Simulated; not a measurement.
# Run report: CH6N2Si, geometry relaxation

System: CH6N2Si.
Method: RKS PBE0-D4/def2-SVP.

The input holds or restrains some coordinates. Figures and captions count atoms from 1; the log counts them from 0 in places.

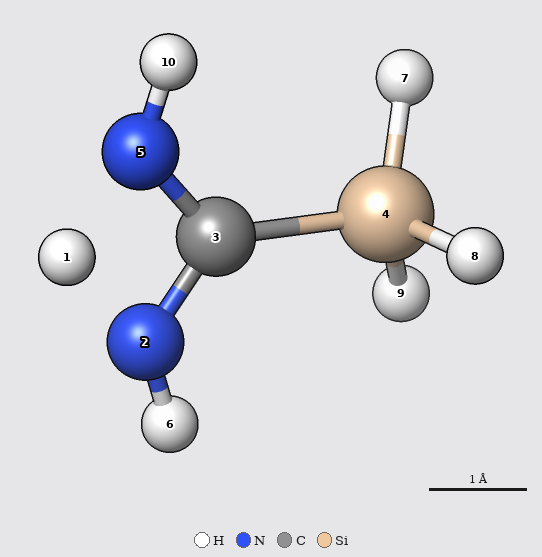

The starting structure (ball-and-stick view, seen at a tilt; atoms are numbered from 1 in the order of the input). Bond lengths as drawn: C–N 1.32 Å, C–Si 1.89 Å, H–N 1.01 Å and H–Si 1.46 Å.

## Input
```yaml
crystal:
  periodic: [false, false, false]
  atoms:
    - {symbol: H, position_ang: [-1.344800, -1.432500, 0.822700]}
    - {symbol: N, position_ang: [-0.045000, -1.550600, 0.529900]}
    - {symbol: C, position_ang: [-0.293300, -0.310500, 0.168400]}
    - {symbol: Si, position_ang: [0.905000, 0.964200, -0.551200]}
    - {symbol: N, position_ang: [-1.570800, -0.168600, 0.447900]}
    - {symbol: H, position_ang: [0.822400, -2.032900, 0.347800]}
    - {symbol: H, position_ang: [0.134100, 1.957100, -1.300900]}
    - {symbol: H, position_ang: [1.613000, 1.597600, 0.563200]}
    - {symbol: H, position_ang: [1.848600, 0.269100, -1.428400]}
    - {symbol: H, position_ang: [-2.069300, 0.707200, 0.400700]}
basis:
  gaussian: {orbitals: def2-SVP}
hamiltonian: {xc: pbe0, dispersion: d4}
relax: {f_tol: 0.04, max_steps: 150, escape_saddle: false, constraints: [{distance: [0, 4]}, {distance: [0, 1]}]}
```

Machine: 4 threads of Arm Neoverse V1, 23 GiB of memory available, shared host.

Launched with:
```bash
dft run in.yaml --threads 4 --pin off --events-out ev --progress --plain --max-ram 9574MiB
```

## Output
```
Functional definition: PBE0
  name "PBE0"
  cite "Adamo & Barone, J. Chem. Phys. 110, 6158 (1999) doi:10.1063/1.478522"
  cite "Perdew, Burke & Ernzerhof, Phys. Rev. Lett. 77, 3865 (1996) doi:10.1103/PhysRevLett.77.3865"
  parent pbe
  parameter a = 0.25
  parameter kappa = 0.804
  parameter beta = 0.06672455060314922
  exchange = (1 - a)*pbe_x(kappa = kappa, mu = beta*pi^2/3) + a*exact_x
  correlation = pbe_c(beta = beta)
990 factors; integrals over basis functions are off by at most 3.7e-4 eV
mean field evaluation 1: about -11970.5185 eV, gradient 5.2e1 eV
mean field evaluation 2: about -11965.9614 eV, gradient 6.9e1 eV
mean field evaluation 4: about -11976.3172 eV, gradient 3.0e0 eV
mean field evaluation 8: about -11976.3606 eV, gradient 7.1e-2 eV
mean field -11976.36060684 eV, -440.1231344325 hartree, gradient 1.3e-5 eV, S^2 0.000000; 0 other end points of the search recorded, 0 dependent functions left out
the calculation of the forces begins
reference -11976.36063278 eV, -440.1231353859 hartree; 20, 20 occupied and 70, 70 virtual orbitals, 990 factors
relax step   1: F+E_penalty+E_count = -11976.51347576 eV  Δ(F+E_penalty+E_count) = +0.000e0 eV  max|allowed force component| = 5.793e-1 eV/Å  Δτ_max = 0.0000 Å  (26 SCF iters, accepted)
  distance H 0 - N 4 held at 1.337533 Å   reaction = -2.3026e-1 eV/Å
  distance H 0 - N 1 held at 1.337595 Å   reaction = -2.4089e-1 eV/Å
these checks for a lower state are left out or cut short: starts, cluster_reference, orbital_swaps, neighbouring_geometries, increment
990 factors; integrals over basis functions are off by at most 3.9e-4 eV
mean field evaluation 16: about -11976.3724 eV, gradient 2.0e0 eV
mean field -11976.40532371 eV, -440.1247777473 hartree, gradient 9.4e-6 eV, S^2 0.000000; 0 other end points of the search recorded, 0 dependent functions left out
the calculation of the forces begins
reference -11976.40534956 eV, -440.1247786973 hartree; 20, 20 occupied and 70, 70 virtual orbitals, 990 factors
relax step   2: F+E_penalty+E_count = -11976.55798744 eV  Δ(F+E_penalty+E_count) = -4.451e-2 eV  max|allowed force component| = 1.108e-1 eV/Å  Δτ_max = 0.0213 Å  (30 SCF iters, accepted)
  distance H 0 - N 4 held at 1.337533 Å   reaction = -1.2204e-1 eV/Å
  distance H 0 - N 1 held at 1.337595 Å   reaction = -1.2373e-1 eV/Å
these checks for a lower state are left out or cut short: starts, cluster_reference, orbital_swaps, neighbouring_geometries, increment
990 factors; integrals over basis functions are off by at most 4.0e-4 eV
mean field -11976.40827910 eV, -440.1248863560 hartree, gradient 9.4e-6 eV, S^2 0.000000; 0 other end points of the search recorded, 0 dependent functions left out
the calculation of the forces begins
reference -11976.40830497 eV, -440.1248873067 hartree; 20, 20 occupied and 70, 70 virtual orbitals, 990 factors
relax step   3: F+E_penalty+E_count = -11976.56091426 eV  Δ(F+E_penalty+E_count) = -2.927e-3 eV  max|allowed force component| = 8.492e-2 eV/Å  Δτ_max = 0.0137 Å  (30 SCF iters, accepted)
  distance H 0 - N 4 held at 1.337533 Å   reaction = -1.2568e-1 eV/Å
  distance H 0 - N 1 held at 1.337595 Å   reaction = -1.1531e-1 eV/Å
these checks for a lower state are left out or cut short: starts, cluster_reference, orbital_swaps, neighbouring_geometries, increment
990 factors; integrals over basis functions are off by at most 4.0e-4 eV
mean field evaluation 32: about -11976.4100 eV, gradient 1.4e-1 eV
mean field -11976.41005731 eV, -440.1249517038 hartree, gradient 9.7e-6 eV, S^2 0.000000; 0 other end points of the search recorded, 0 dependent functions left out
the calculation of the forces begins
reference -11976.41008322 eV, -440.1249526559 hartree; 20, 20 occupied and 70, 70 virtual orbitals, 990 factors
relax step   4: F+E_penalty+E_count = -11976.56270520 eV  Δ(F+E_penalty+E_count) = -1.791e-3 eV  max|allowed force component| = 1.881e-1 eV/Å  Δτ_max = 0.0205 Å  (29 SCF iters, accepted)
  distance H 0 - N 4 held at 1.337533 Å   reaction = -1.6762e-2 eV/Å
  distance H 0 - N 1 held at 1.337595 Å   reaction = -5.2368e-2 eV/Å
these checks for a lower state are left out or cut short: starts, cluster_reference, orbital_swaps, neighbouring_geometries, increment
990 factors; integrals over basis functions are off by at most 4.0e-4 eV
mean field -11976.41392217 eV, -440.1250937350 hartree, gradient 1.2e-5 eV, S^2 0.000000; 0 other end points of the search recorded, 0 dependent functions left out
the calculation of the forces begins
reference -11976.41394829 eV, -440.1250946946 hartree; 20, 20 occupied and 70, 70 virtual orbitals, 990 factors
relax step   5: F+E_penalty+E_count = -11976.56656779 eV  Δ(F+E_penalty+E_count) = -3.863e-3 eV  max|allowed force component| = 2.067e-1 eV/Å  Δτ_max = 0.0496 Å  (30 SCF iters, accepted)
  distance H 0 - N 4 held at 1.337533 Å   reaction = -2.9882e-2 eV/Å
  distance H 0 - N 1 held at 1.337595 Å   reaction = -8.4326e-2 eV/Å
these checks for a lower state are left out or cut short: starts, cluster_reference, orbital_swaps, neighbouring_geometries, increment
990 factors; integrals over basis functions are off by at most 4.0e-4 eV
mean field -11976.41554590 eV, -440.1251534057 hartree, gradient 1.1e-5 eV, S^2 0.000000; 0 other end points of the search recorded, 0 dependent functions left out
the calculation of the forces begins
reference -11976.41557208 eV, -440.1251543677 hartree; 20, 20 occupied and 70, 70 virtual orbitals, 990 factors
relax step   6: F+E_penalty+E_count = -11976.56811176 eV  Δ(F+E_penalty+E_count) = -1.544e-3 eV  max|allowed force component| = 2.712e-1 eV/Å  Δτ_max = 0.0286 Å  (30 SCF iters, accepted)
  distance H 0 - N 4 held at 1.337533 Å   reaction = -1.5524e-1 eV/Å
  distance H 0 - N 1 held at 1.337595 Å   reaction = -1.0418e-1 eV/Å
these checks for a lower state are left out or cut short: starts, cluster_reference, orbital_swaps, neighbouring_geometries, increment
990 factors; integrals over basis functions are off by at most 4.0e-4 eV
mean field -11976.41639354 eV, -440.1251845558 hartree, gradient 9.3e-6 eV, S^2 0.000000; 0 other end points of the search recorded, 0 dependent functions left out
the calculation of the forces begins
reference -11976.41641976 eV, -440.1251855196 hartree; 20, 20 occupied and 70, 70 virtual orbitals, 990 factors
relax step   7: F+E_penalty+E_count = -11976.56908972 eV  Δ(F+E_penalty+E_count) = -9.780e-4 eV  max|allowed force component| = 1.220e-1 eV/Å  Δτ_max = 0.0216 Å  (31 SCF iters, accepted)
  distance H 0 - N 4 held at 1.337533 Å   reaction = -1.4179e-1 eV/Å
  distance H 0 - N 1 held at 1.337595 Å   reaction = -1.1272e-1 eV/Å
these checks for a lower state are left out or cut short: starts, cluster_reference, orbital_swaps, neighbouring_geometries, increment
990 factors; integrals over basis functions are off by at most 4.0e-4 eV
mean field evaluation 64: about -11976.4177 eV, gradient 9.4e-6 eV
mean field -11976.41767197 eV, -440.1252315376 hartree, gradient 9.4e-6 eV, S^2 0.000000; 0 other end points of the search recorded, 0 dependent functions left out
the calculation of the forces begins
reference -11976.41769815 eV, -440.1252324995 hartree; 20, 20 occupied and 70, 70 virtual orbitals, 990 factors
relax step   8: F+E_penalty+E_count = -11976.57037001 eV  Δ(F+E_penalty+E_count) = -1.280e-3 eV  max|allowed force component| = 1.559e-2 eV/Å  Δτ_max = 0.0172 Å  (30 SCF iters, accepted)
  distance H 0 - N 4 held at 1.337533 Å   reaction = -1.4578e-1 eV/Å
  distance H 0 - N 1 held at 1.337595 Å   reaction = -1.0240e-1 eV/Å
```

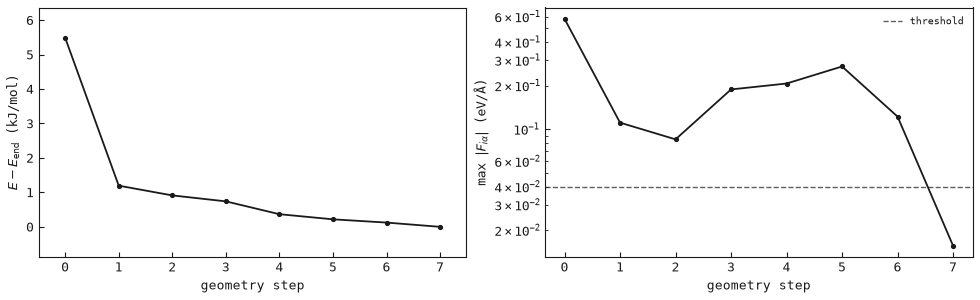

Progress of the restrained relaxation, step by step (the first geometry is step 0 here and step 1 in the log).

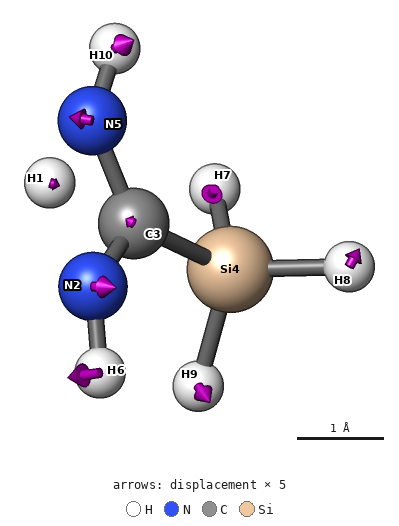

The starting structure with the displacements as pink arrows, magnified 5 times (ball-and-stick view, seen at a tilt). The two geometries are laid on each other by the best rigid fit. After 7 geometry steps the energy has fallen by 5.49 kJ/mol. The largest force component goes from 0.58 to 0.016 eV/Å. H6 moves most after the best rigid fit: 0.099 Å. Largest moves by element: H 0.099 Å, N 0.070 Å, C 0.024 Å, Si 0.015 Å. Among the contacts that change: Si4–H7 1.464 → 1.491 Å, N2–H6 1.009 → 1.016 Å, C3–Si4 1.892 → 1.898 Å, C3–N5 1.315 → 1.322 Å. (Atoms are counted from 1 in the order of the input.)

```
990 factors; integrals over basis functions are off by at most 4.0e-4 eV
mean field -11976.41767197 eV, -440.1252315376 hartree, gradient 9.4e-6 eV, S^2 0.000000; 1 other end points of the search recorded, 0 dependent functions left out
the calculation of the forces begins
reference -11976.41769815 eV, -440.1252324995 hartree; 20, 20 occupied and 70, 70 virtual orbitals, 990 factors
Total energy: -11976.57039618 eV, -440.1308440488 hartree
Atom 0 at    -1.325159    -1.421622     0.834536 Å, force    -0.067930    -0.134897     0.064387 eV/Å
Atom 1 at    -0.015100    -1.540217     0.591970 Å, force     0.103324    -0.016727    -0.012644 eV/Å
Atom 2 at    -0.314226    -0.322517     0.167690 Å, force    -0.015591     0.011973    -0.001142 eV/Å
Atom 3 at     0.892479     0.956735    -0.547085 Å, force     0.010666    -0.001826    -0.001741 eV/Å
Atom 4 at    -1.607699    -0.187315     0.403662 Å, force    -0.016296     0.129444    -0.044115 eV/Å
Atom 5 at     0.794194    -2.053620     0.254448 Å, force    -0.003951    -0.000245    -0.001308 eV/Å
Atom 6 at     0.154304     1.964086    -1.362083 Å, force    -0.002646     0.000781    -0.000710 eV/Å
Atom 7 at     1.592364     1.640036     0.579957 Å, force    -0.002810     0.000645    -0.000207 eV/Å
Atom 8 at     1.893757     0.247495    -1.396172 Å, force    -0.001655     0.001850     0.000740 eV/Å
Atom 9 at    -2.065014     0.717039     0.473177 Å, force    -0.003110     0.009001    -0.003261 eV/Å
Dipole moment:     0.205497     0.236137    -0.142896 e Å
```

## Trajectory as extended XYZ (Å, eV, eV/Å), 8 frames, from step=1 to step=8
```
10
Properties=species:S:1:pos:R:3:forces:R:3 step=1 energy=-11976.51348
H    -1.3448   -1.4325    0.8227    0.1413   0.1539  -0.0689
N    -0.0450   -1.5506    0.5299    0.5759  -0.5480   0.1387
C    -0.2933   -0.3105    0.1684   -0.2550  -0.2743   0.0805
Si    0.9050    0.9642   -0.5512   -0.3579  -0.3511   0.2293
N    -1.5708   -0.1686    0.4479   -0.6182   0.4684  -0.0337
H     0.8224   -2.0329    0.3478    0.1974  -0.1218  -0.0821
H     0.1341    1.9571   -1.3009   -0.2285   0.3982  -0.2872
H     1.6130    1.5976    0.5632    0.2947   0.2669   0.3670
H     1.8486    0.2691   -1.4284    0.3711  -0.2126  -0.3236
H    -2.0693    0.7072    0.4007   -0.1208   0.2203  -0.0199
10
Properties=species:S:1:pos:R:3:forces:R:3 step=2 energy=-11976.55799
H    -1.3356   -1.4241    0.8277   -0.0650  -0.0803   0.0600
N    -0.0369   -1.5641    0.5400    0.1632   0.0033   0.0242
C    -0.3063   -0.3250    0.1685   -0.1040  -0.0787   0.0675
Si    0.8948    0.9562   -0.5452   -0.0677  -0.0719   0.0287
N    -1.5871   -0.1658    0.4503   -0.0304   0.1114  -0.0922
H     0.8297   -2.0484    0.3369   -0.0077  -0.0003  -0.0470
H     0.1361    1.9747   -1.3128   -0.0675   0.1020  -0.0733
H     1.6238    1.6120    0.5696    0.0644   0.0576   0.1108
H     1.8636    0.2678   -1.4339    0.0999  -0.0639  -0.0861
H    -2.0820    0.7167    0.3990    0.0148   0.0208   0.0074
10
Properties=species:S:1:pos:R:3:forces:R:3 step=3 energy=-11976.56091
H    -1.3326   -1.4216    0.8356   -0.0924  -0.1255   0.0416
N    -0.0345   -1.5635    0.5461    0.1370   0.0265   0.0600
C    -0.3082   -0.3261    0.1725   -0.0476  -0.0261  -0.0467
Si    0.8933    0.9548   -0.5457    0.0141   0.0123   0.0001
N    -1.5899   -0.1674    0.4484   -0.0103   0.0994  -0.0636
H     0.8261   -2.0508    0.3239   -0.0193   0.0061  -0.0271
H     0.1342    1.9797   -1.3199    0.0062  -0.0057   0.0038
H     1.6221    1.6143    0.5775   -0.0025  -0.0020  -0.0048
H     1.8720    0.2641   -1.4359   -0.0065   0.0031   0.0069
H    -2.0825    0.7167    0.3977    0.0213   0.0119   0.0299
10
Properties=species:S:1:pos:R:3:forces:R:3 step=4 energy=-11976.56271
H    -1.3313   -1.4210    0.8330   -0.0955  -0.1116   0.0422
N    -0.0298   -1.5567    0.5557    0.0379   0.0716   0.0914
C    -0.3097   -0.3233    0.1718    0.0185  -0.0226  -0.0539
Si    0.8946    0.9553   -0.5465    0.0111   0.0162   0.0094
N    -1.5935   -0.1709    0.4360   -0.0146  -0.0944  -0.0305
H     0.8197   -2.0492    0.3133    0.0830  -0.0420  -0.0642
H     0.1408    1.9790   -1.3271    0.0048  -0.0042   0.0003
H     1.6204    1.6182    0.5770   -0.0031  -0.0044  -0.0077
H     1.8748    0.2585   -1.4298   -0.0039   0.0033   0.0044
H    -2.0860    0.7103    0.4169   -0.0381   0.1881   0.0086
10
Properties=species:S:1:pos:R:3:forces:R:3 step=5 energy=-11976.56657
H    -1.3271   -1.4210    0.8279   -0.0955  -0.0972   0.1209
N    -0.0166   -1.5396    0.5881    0.0487  -0.0123  -0.0355
C    -0.3174   -0.3235    0.1610    0.2067   0.1163   0.0552
Si    0.8942    0.9552   -0.5496    0.0367   0.0388  -0.0244
N    -1.6041   -0.1812    0.4092   -0.1922  -0.1302  -0.0423
H     0.8059   -2.0485    0.2813    0.0190  -0.0049  -0.0519
H     0.1550    1.9782   -1.3512    0.0336  -0.0485   0.0338
H     1.6083    1.6265    0.5813   -0.0412  -0.0376  -0.0544
H     1.8885    0.2473   -1.4143   -0.0451   0.0345   0.0377
H    -2.0869    0.7067    0.4663    0.0294   0.1413  -0.0390
10
Properties=species:S:1:pos:R:3:forces:R:3 step=6 energy=-11976.56811
H    -1.3261   -1.4237    0.8417   -0.0697  -0.1340   0.0457
N    -0.0156   -1.5373    0.5992    0.1095   0.0699  -0.0314
C    -0.3205   -0.3235    0.1655   -0.0941  -0.0456   0.0114
Si    0.8946    0.9567   -0.5499   -0.0846  -0.0525   0.0373
N    -1.6196   -0.1975    0.3955    0.2371   0.2003  -0.0956
H     0.7986   -2.0420    0.2612    0.0065  -0.0464   0.0061
H     0.1597    1.9733   -1.3552   -0.0095   0.0073  -0.0066
H     1.5984    1.6282    0.5810    0.0071   0.0037   0.0055
H     1.8901    0.2510   -1.4080   -0.0033  -0.0135   0.0071
H    -2.0596    0.7148    0.4691   -0.0990   0.0109   0.0203
10
Properties=species:S:1:pos:R:3:forces:R:3 step=7 energy=-11976.56909
H    -1.3223   -1.4195    0.8355   -0.0904  -0.1414   0.0177
N    -0.0108   -1.5341    0.5991    0.1162  -0.0041   0.0072
C    -0.3141   -0.3173    0.1726    0.0676  -0.0131  -0.0962
Si    0.8943    0.9587   -0.5463   -0.0095  -0.0188   0.0198
N    -1.6101   -0.1913    0.3910   -0.1525   0.1429   0.0684
H     0.7946   -2.0491    0.2524   -0.0106   0.0271   0.0196
H     0.1596    1.9703   -1.3582   -0.0071   0.0088  -0.0037
H     1.6033    1.6346    0.5786    0.0073   0.0133   0.0053
H     1.8847    0.2405   -1.3989    0.0151  -0.0006  -0.0114
H    -2.0792    0.7074    0.4742    0.0640  -0.0143  -0.0266
10
Properties=species:S:1:pos:R:3:forces:R:3 step=8 energy=-11976.57037
H    -1.3252   -1.4216    0.8345   -0.0679  -0.1349   0.0644
N    -0.0151   -1.5402    0.5920    0.1033  -0.0167  -0.0126
C    -0.3142   -0.3225    0.1677   -0.0156   0.0120  -0.0011
Si    0.8925    0.9567   -0.5471    0.0107  -0.0018  -0.0017
N    -1.6077   -0.1873    0.4037   -0.0163   0.1294  -0.0441
H     0.7942   -2.0536    0.2544   -0.0040  -0.0002  -0.0013
H     0.1543    1.9641   -1.3621   -0.0026   0.0008  -0.0007
H     1.5924    1.6400    0.5800   -0.0028   0.0006  -0.0002
H     1.8938    0.2475   -1.3962   -0.0017   0.0019   0.0007
H    -2.0650    0.7170    0.4732   -0.0031   0.0090  -0.0033
```

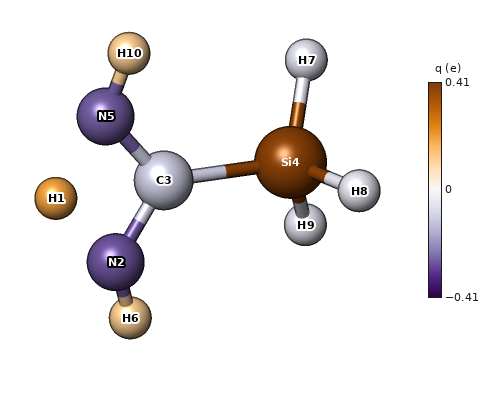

Mulliken charges, as the colour of each atom (ball-and-stick view, seen at a tilt; atoms are numbered from 1 in the order of the input; Mulliken charges depend strongly on the basis). By element: H −0.06 to +0.20, N −0.28 to −0.27, C −0.10 and Si +0.39 e.

## Results in brief

| quantity | value |
| --- | --- |
| outcome | converged under the restraints of the input |
| total energy | −11976.5704 eV |
| mean-field energy | −11976.4177 eV |
| dispersion energy | −0.1527 eV |
| SCF solution under orbital rotations | stable |
| largest force (length of the vector) at the end, held atoms and coordinates included | 0.164 eV/Å |
| dipole moment | 1.65 D |
| wall time | 11 s (CPU time 36 s) |
| peak memory | 0.17 GiB |
